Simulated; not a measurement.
# ZnNi: parallel and opposed starts

Does ZnNi prefer parallel or opposed moments?

Method: PBEsol; plane-wave spin-polarised DFT, collinear, default PAW files, self-consistent single point.

The database entry behind the starting cell is an old determination (1936), so it need not match the best structure at ambient conditions.

## (1) Starting point

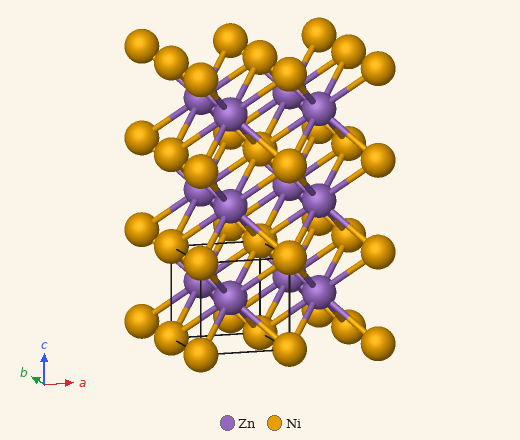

The starting structure, seen slightly off an axis (zinc purple, nickel orange). 2×2×3 cells are drawn. Some periodic images of atoms are drawn too.

## (2) Run 1 (ferro +)

The first start has every moment pointing the same way.

Contents of input.yaml:

```yaml
crystal:
  lattice:
    - [2.9083, 0.0, 0.0]
    - [0.0, 2.9083, 0.0]
    - [0.0, 0.0, 2.9083]
  atoms:
    - { symbol: Zn, position: [0.5, 0.5, 0.5] }
    - { symbol: Ni, position: [0.0, 0.0, 0.0], spin: 1.0 }
magnetization:
  spin_polarized: true
kpoints:
  mp_grid: { grid: [16, 16, 16] }
hamiltonian:
  xc: pbesol
scf:
  occupations: { method: fermi_dirac, width: 0.05 }
  lower_state_search: "off"
checkpoint:
  write: ground.run
  compress: false
  write_wavefunctions: false
  write_every: 100000
```

Started as:

```bash
$ dft run input.yaml --threads 2 --pin off --max-ram 5120MiB --backend cpu --events-out ev --progress --plain --runs-dir out
```

Numbers of over 12 decimals in the logs are rounded to 6 here.

The log of the run:

```text
Engine: dft, aarch64-unknown-linux-gnu
Pseudopotentials: kind: paw
Pseudopotential: Zn, paw, valence charge 12, recommended cutoff 420 eV (normal), Zn.paw
Pseudopotential: Ni, paw, valence charge 18, recommended cutoff 420 eV (normal), Ni.paw
Functional definition: PBEsol
  exchange = pbesol_x
  correlation = pbesol_c
Crystal: 2 atoms, lattice volume = 24.599 Å³
Basis set: ecut = 420 eV, 461 PW (Γ)
Bands: 20, of which v1, the nominal top of the filled ones, is band 15 counted from 1 (14 counted from 0)
Symmetry: 48 space group operations
Space group: Pm-3m (ITA 221), of the structure as read, at distance tolerance 2.9e-5 Å
Magnetic group: BNS 221.92 (UNI 1594), of the structure as read, at distance tolerance 2.9e-5 Å
k-points: 165 of 4096
Non-local potential: Zn, projectors of the file, l = 0: 2, l = 1: 2, l = 2: 3, l = 3: 1
Non-local potential: Ni, projectors of the file, l = 0: 3, l = 1: 2, l = 2: 3, l = 3: 1
PAW form: soft (Blöchl's): semilocal exchange-correlation on the pseudo side does not see the compensation charge
PAW frozen core: Zn, regenerated for the run's functional, and the local potential with it (the file was generated under x = pbe(κ = 0.804, μ = 0.219515), c = pbe(β = 0.066725))
PAW frozen core: Ni, regenerated for the run's functional, and the local potential with it (the file was generated under x = pbe(κ = 0.804, μ = 0.219515), c = pbe(β = 0.066725))
PAW one-centre angular grid: Zn, 590 points (default); XC on 64 Gauss nodes
PAW one-centre angular grid: Ni, 590 points (default); XC on 64 Gauss nodes
Initial density: superposition of atomic densities (chi_scale 0.1, normalization cell)
Starting moments: Σ|m| = 1 μB on 1 of 2 sites
Initial wavefunctions: pseudopotential atomic-orbital guess
Functional: x = pbesol(κ = 0.804, μ = 0.123457), c = pbesol(β = 0.046)
SCF iter   1: F=—  HF=-9087.618865 eV  |F-HF|=—  |Δ(HF+E_count)|=         —  Δρ=1.71e-1 (↑5.82e-2 ↓1.71e-1)  dr2=9.62e0  dr2_m=1.16e0  M=0.148 μB ∫|m|=0.214 μB  β_m=0.30  ethr=3.10e-3  ⟨swp⟩=5.3  Hψ=27994  notcnv=0
preconditioner: auto → none  [metal: Δε(μ)=0.018 eV  Ē_g=11.920 eV  σ=0.050 eV  W_gap=0.09  n_scr=6 (ndim 8)  ℏωp=35.1 eV  f_vac=0.000  D(μ)=0.71/eV (n_scr^D=6)  sad-step TF]
SCF iter   2: F=—  HF=-9086.663514 eV  |F-HF|=—  |Δ(HF+E_count)|=   9.55e-1  Δρ=6.19e-2 (↑6.19e-2 ↓2.59e-2)  dr2=4.90e-1  dr2_m=2.96e-1  M=0.289 μB ∫|m|=0.359 μB  β_m=0.30  ethr=3.10e-3  ⟨swp⟩=3.0  Hψ=16466  notcnv=0  defer=201
SCF iter   3: F=—  HF=-9086.416368 eV  |F-HF|=—  |Δ(HF+E_count)|=   2.47e-1  Δρ=4.32e-2 (↑2.36e-2 ↓4.32e-2)  dr2=2.99e-1  dr2_m=2.24e-1  M=0.239 μB ∫|m|=0.291 μB  β_m=0.30  ethr=1.63e-3  ⟨swp⟩=2.4  Hψ=12864  notcnv=0  defer=169
SCF iter   4: F=—  HF=-9086.322190 eV  |F-HF|=—  |Δ(HF+E_count)|=   9.42e-2  Δρ=2.56e-2 (↑2.56e-2 ↓2.15e-2)  dr2=2.37e-2  dr2_m=1.19e-1  M=0.234 μB ∫|m|=0.285 μB  β_m=0.30  ethr=9.98e-4  ⟨swp⟩=2.8  Hψ=10816  notcnv=0  defer=173
SCF iter   5: F=—  HF=-9086.320935 eV  |F-HF|=—  |Δ(HF+E_count)|=   1.26e-3  Δρ=2.12e-2 (↑2.12e-2 ↓1.50e-2)  dr2=9.80e-3  dr2_m=7.25e-2  M=0.219 μB ∫|m|=0.267 μB  β_m=0.30  ethr=7.91e-5  ⟨swp⟩=2.2  Hψ=13951  notcnv=0  defer=173
SCF iter   6: F=—  HF=-9086.332402 eV  |F-HF|=—  |Δ(HF+E_count)|=   1.15e-2  Δρ=1.53e-2 (↑1.53e-2 ↓1.48e-2)  dr2=1.19e-3  dr2_m=5.06e-2  M=0.200 μB ∫|m|=0.243 μB  β_m=0.30  ethr=3.27e-5  ⟨swp⟩=2.7  Hψ=12047  notcnv=0  defer=167
Mixer restart at iter 6: flushing history
spin-set hold released at iteration 6 (site moments contracting): the magnetisation degrees of freedom join the quasi-Newton model from the next iteration; the mixer history was flushed
SCF iter   7: F=—  HF=-9086.335390 eV  |F-HF|=—  |Δ(HF+E_count)|=   2.99e-3  Δρ=1.33e-2 (↑1.21e-2 ↓1.33e-2)  dr2=2.76e-4  dr2_m=3.61e-2  M=0.183 μB ∫|m|=0.221 μB  β_m=0.49  ethr=3.97e-6  ⟨swp⟩=2.1  Hψ=9153  notcnv=0  defer=167
SCF iter   8: F=—  HF=-9086.362563 eV  |F-HF|=—  |Δ(HF+E_count)|=   2.72e-2  Δρ=1.86e-2 (↑1.86e-2 ↓1.07e-2)  dr2=1.51e-1  dr2_m=4.03e-3  M=0.136 μB ∫|m|=0.159 μB  β_m=0.22  ethr=9.21e-7  ⟨swp⟩=3.1  Hψ=17010  notcnv=0  defer=167  recentre
SCF iter   9: F=—  HF=-9086.341368 eV  |F-HF|=—  |Δ(HF+E_count)|=   2.12e-2  Δρ=8.50e-3 (↑5.17e-3 ↓8.50e-3)  dr2=1.97e-3  dr2_m=1.05e-2  M=0.133 μB ∫|m|=0.158 μB  β_m=0.31  ethr=9.21e-7  ⟨swp⟩=3.2  Hψ=18721  notcnv=0  defer=162
SCF iter  10: F=—  HF=-9086.343456 eV  |F-HF|=—  |Δ(HF+E_count)|=   2.09e-3  Δρ=2.08e-3 (↑1.64e-3 ↓2.08e-3)  dr2=6.39e-5  dr2_m=7.60e-4  M=0.074 μB ∫|m|=0.087 μB  β_m=0.65  ethr=9.21e-7  ⟨swp⟩=2.1  Hψ=11468  notcnv=0  defer=162
SCF iter  11: F=—  HF=-9086.344271 eV  |F-HF|=—  |Δ(HF+E_count)|=   8.14e-4  Δρ=1.64e-3 (↑7.15e-4 ↓1.64e-3)  dr2=2.25e-4  dr2_m=2.80e-4  M=0.048 μB ∫|m|=0.056 μB  β_m=0.83  ethr=2.13e-7  ⟨swp⟩=2.0  Hψ=11308  notcnv=0  defer=162
SCF iter  12: F=—  HF=-9086.344734 eV  |F-HF|=—  |Δ(HF+E_count)|=   4.63e-4  Δρ=7.60e-4 (↑7.60e-4 ↓2.53e-4)  dr2=1.43e-4  dr2_m=1.98e-5  M=0.013 μB ∫|m|=0.014 μB  β_m=0.87  ethr=2.13e-7  ⟨swp⟩=2.1  Hψ=11528  notcnv=0  defer=162
SCF iter  13: F=—  HF=-9086.344740 eV  |F-HF|=—  |Δ(HF+E_count)|=   6.67e-6  Δρ=1.32e-4 (↑1.32e-4 ↓6.38e-5)  dr2=1.41e-6  dr2_m=2.05e-6  M=0.004 μB ∫|m|=0.004 μB  β_m=0.93  ethr=2.13e-7  ⟨swp⟩=1.8  Hψ=7679  notcnv=0  defer=162
iter 14 did not close the SCF: its close was put off for a magnetic moment that had not settled (scf_convergence_deferred on its scf_iter line)
SCF iter  14: F=-9086.344742 eV  HF=-9086.344742 eV  |F-HF|=1.71e-9  |Δ(HF+E_count)|=   2.13e-6  Δρ=9.19e-6 (↑7.70e-6 ↓9.19e-6)  dr2=1.20e-8  dr2_m=1.30e-8  M=0.000 μB ∫|m|=0.000 μB  β_m=0.97  ethr=3.33e-10  ⟨swp⟩=2.0  Hψ=22055  notcnv=0
iter 15 did not close the SCF: its close was put off for a magnetic moment that had not settled (scf_convergence_deferred on its scf_iter line)
SCF iter  15: F=-9086.344742 eV  HF=-9086.344742 eV  |F-HF|=1.84e-9  |Δ(HF+E_count)|=   1.98e-8  Δρ=2.80e-6 (↑1.06e-6 ↓2.80e-6)  dr2=1.23e-9  dr2_m=4.77e-10  M=0.000 μB ∫|m|=0.000 μB  β_m=0.97  ethr=4.00e-11  ⟨swp⟩=1.3  Hψ=18073  notcnv=0
SCF iter  16: F=-9086.344742 eV  HF=-9086.344742 eV  |F-HF|=1.39e-9  |Δ(HF+E_count)|=  2.40e-10  Δρ=1.37e-6 (↑1.37e-6 ↓1.03e-6)  dr2=8.75e-10  dr2_m=1.93e-11  M=0.000 μB ∫|m|=0.000 μB  ethr=4.09e-12  ⟨swp⟩=1.5  Hψ=18528  notcnv=0
WARN: the starting moments were not kept: the SCF closed with an absolute magnetisation of 1.1e-5 μB, where they sum to 1 μB in size (1 site). That is at most 0.1 of that sum. Measured as dr2_m measures the in/out step, that magnetisation stands 2.4e-10 eV from none, at or under the dr2_threshold of 1.0e-7 eV: it is no larger than a step whose dr2_m would equal this threshold. The system may hold no moment; this SCF  [...]
SCF 1 converged in 16 iterations: F = -9086.344742 eV  dr2 = 8.75e-10
  greatest PAW one-centre occupation: 1.001 electrons in one spin orbital (limit 2), on the Ni atom at site 1 (counted from 0), in its partial waves of l = 1
SCF converged after 16 iterations
Magnetization: 0.0000 μB (15.0000 up, 15.0000 down)
Absolute magnetization: 0.0000 μB (∫|ρ↑−ρ↓|, with the PAW one-centre terms)
Spin contamination: 0.0000 ħ² per cell (⟨S²⟩ above its minimum at these occupations)
Per-site moments (μB) at R_I (Å): [(4.8323466841444494e-8, 1.038948), (9.886596904001338e-6, 1.038948)]
Free energy (F): -9086.344742 eV
Harris-Foulkes:  -9086.344742 eV  (|F-HF|=1.39e-9)
Internal energy: -9086.333576 eV  (E = F + TS)
E sigma→0 (E₀):  -9086.339159 eV
Entropy (-TS):   -0.011166 eV (-5.583 meV/atom)
Fermi energy:    14.506337 eV
--- Per-component energies (eV) ---
  E_band       = -246.913090
  E_kinetic    = 416.008162
  E_local      = -5176.291644  (includes V_loc(G=0)·N_el)
  E_nonlocal   = 1252.873871
  E_hartree    = 2172.755297
  E_xc         = -220.764920
  E_vxc        = -162.589577  (∫ρ·V_xc dr)
  E_paw        = -3387.012566  (= ΣΔE_a)
  E_vpaw       = -922.424144  (= ΣTr[D̂ρ^β])
  E_aug_tail   = 0.000062  (compensation charges beyond the density's cutoff)
  E_ewald      = -4144.896483
  E_core_change = 0.994644  (= ΣΔE_core)
  E_smearing   = -0.011166  (= −TS)
  E_closure    = -0.000000  (closes the sum)
  Σ components = -9086.344742   (vs F -9086.344742, Δ=0.00e0)
```

It took 7.2 s on 2 threads of Arm Neoverse V1, shared host; peak memory 0.41 GiB; 14 s of CPU time.

The site moment vanishes on all atoms.

The run ends non-magnetic by the rule used here (no moment over 0.15 μB; the largest is 0.000).

## (3) Start 2: antiferro q=(0,1/2,1/2) +−

Wavevectors q are in fractions of the reciprocal vectors of the first cell as typed.

Now an order with opposed moments, at the same cutoff and smearing.

The cell is doubled to 4 atoms to hold this order.

input.yaml, the sections that differ from step 2:

```yaml
crystal:
  lattice:
    - [2.9083, 0.0, 0.0]
    - [0.0, 5.8166, 0.0]
    - [0.0, 2.9083, 2.9083]
  atoms:
    - { symbol: Zn, position: [0.5, 0.0, 0.5] }
    - { symbol: Zn, position: [0.5, 0.5, 0.5] }
    - { symbol: Ni, position: [0.0, 0.0, 0.0], spin: 1.0 }
    - { symbol: Ni, position: [0.0, 0.5, 0.0], spin: -1.0 }
kpoints:
  mp_grid: { grid: [16, 8, 16] }
# magnetization, hamiltonian, scf, checkpoint: as in step 2
```

The log of the run:

```text
[...]
Crystal: 4 atoms, lattice volume = 49.198 Å³
Basis set: ecut = 420 eV, 961 PW (Γ)
Bands: 38, of which v1, the nominal top of the filled ones, is band 30 counted from 1 (29 counted from 0)
Symmetry: 16 space group operations
[...]
k-points: 225 of 2048
[...]
Starting moments: Σ|m| = 2 μB on 2 of 4 sites
Starting magnetic order: antiferromagnet; a translation exchanges its spin sublattices: spin-degenerate at every k-point
[...]
SCF iter   1: F=—  HF=-18175.245429 eV  |F-HF|=—  |Δ(HF+E_count)|=         —  Δρ=1.27e-1 (↑1.27e-1 ↓1.27e-1)  dr2=1.92e1  dr2_m=2.25e0  M=0.000 μB ∫|m|=0.443 μB  β_m=0.30  ethr=3.10e-3  ⟨swp⟩=5.3  Hψ=31583  notcnv=0  defer=4
[...]
spin=Collinear: Kerker preconditioning applied to the charge; magnetization (m = ρ↑ − ρ↓) channel mixes plain (no charge-response kernel on spin).
SCF iter   2: F=—  HF=-18173.321327 eV  |F-HF|=—  |Δ(HF+E_count)|=    1.92e0  Δρ=4.71e-2 (↑4.71e-2 ↓4.71e-2)  dr2=9.92e-1  dr2_m=5.69e-1  M=0.000 μB ∫|m|=0.719 μB  β_m=0.30  ethr=3.10e-3  ⟨swp⟩=3.0  Hψ=19140  notcnv=0  defer=501
[...]
SCF iter  18: F=-18172.689464 eV  HF=-18172.689464 eV  |F-HF|=1.09e-10  |Δ(HF+E_count)|=   1.83e-9  Δρ=4.70e-7 (↑4.70e-7 ↓4.70e-7)  dr2=3.14e-10  dr2_m=1.70e-11  M=0.000 μB ∫|m|=0.000 μB  ethr=1.51e-11  ⟨swp⟩=2.0  Hψ=21208  notcnv=0
[...]
SCF 1 converged in 18 iterations: F = -18172.689464 eV  dr2 = 3.14e-10
[...]
SCF converged after 18 iterations
Magnetization: 0.0000 μB (30.0000 up, 30.0000 down)
Absolute magnetization: 0.0000 μB (∫|ρ↑−ρ↓|, with the PAW one-centre terms)
[...]
Per-site moments (μB) at R_I (Å): [(-2.605422990326645e-18, 1.038948), (2.605422990326645e-18, 1.038948), (2.308266602826329e-6, 1.038948), (-2.308266602826329e-6, 1.038948)]
Free energy (F): -18172.689464 eV
[...]
Internal energy: -18172.667132 eV  (E = F + TS)
E sigma→0 (E₀):  -18172.678298 eV
Entropy (-TS):   -0.022332 eV (-5.583 meV/atom)
Fermi energy:    14.506342 eV
[...]
```

The job ended after 18 s (2 threads; peak memory 0.73 GiB).

The site moment vanishes on all atoms.

The run ends non-magnetic by the rule used here (no moment over 0.15 μB; the largest is 0.000).

## (4) Summary of results

```
lowest state found        : non-magnetic
starts that kept a moment : 0 of 2
```

In words: None of the 2 starts keeps a moment, so these runs find no magnetism at this level; orders in larger cells may still exist. The runs' energies spread over 0.0052 meV an atom.

What this leaves open: Only free energies at a smearing of 0.05 eV are compared; with states at the Fermi level the differences shift at zero width. Only 1 distinct end states were reached, which is no proof of the ground state: further patterns and wavevectors are not in the ranking. The cell is a database entry; whether it is the phase that this substance takes at low temperature was not checked, so the results belong to this structure alone. The program's own search for lower states was off in the run that this rests on.

[Logs and program files are shortened in this print: banners, set-up blocks, solver, clock and traceback lines can be left out without a mark of their own.]

[Logs are printed without paths, hosts, clocks, repeated set-up lines and the standing remarks that a program may print on its own settings, such as how far it seeks lower states.]

[Hosts, paths, dates, database ids (printed as entryN), source tags and the programs' standing remarks are cut or masked in the printed files.]

[Where a cell is said to come from a database of computed structures, the database is the Materials Project.]
